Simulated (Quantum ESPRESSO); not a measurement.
# Structure of NaHO

NaHO (space group Cmcm, No. 63); a = 3.408 Å, b = 10.893 Å and c = 3.388 Å. The picture shows the structure after relaxing cell and atoms with PBE with D3(BJ) dispersion in Quantum ESPRESSO.

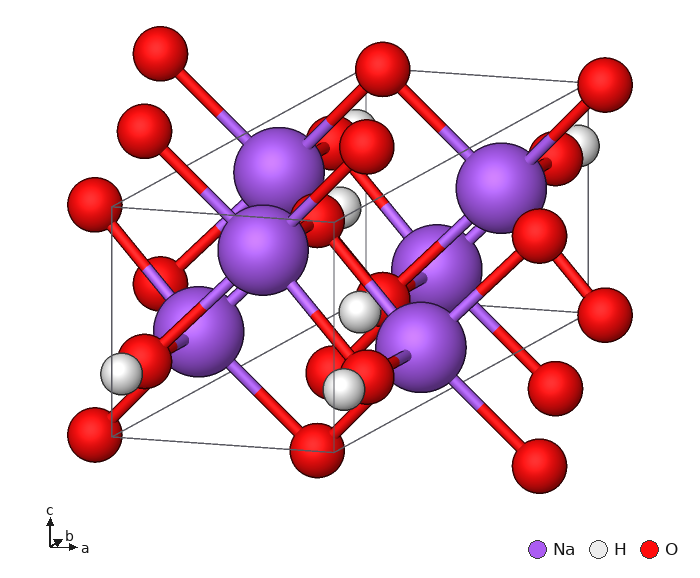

The frame is the conventional cell. Atoms beyond the cell are drawn where they complete the neighbours of those inside.

Each Na has five O neighbours, 2.32–2.42 Å away, at the corners of a square pyramid. Each H has one O neighbour, 0.98 Å away. The NaO₅ square pyramids share edges and corners with one another. Each O is bound to one H and five Na. The bonds drawn link the atoms into layers; none run from one layer to the next.

The conventional cell holds 4 formula units in 125.7 Å³, which makes a density of 2.11 g/cm³.

Run time: 4.4 min on 4 MPI ranks of Arm Neoverse V1, shared host (Quantum ESPRESSO's pw.x, cell relaxation, PBE+D3(BJ), NaHO, 6 atoms, k-mesh 6×6×6, cutoff 612.3 eV).

[This study's Quantum ESPRESSO runs used version 7.5.]
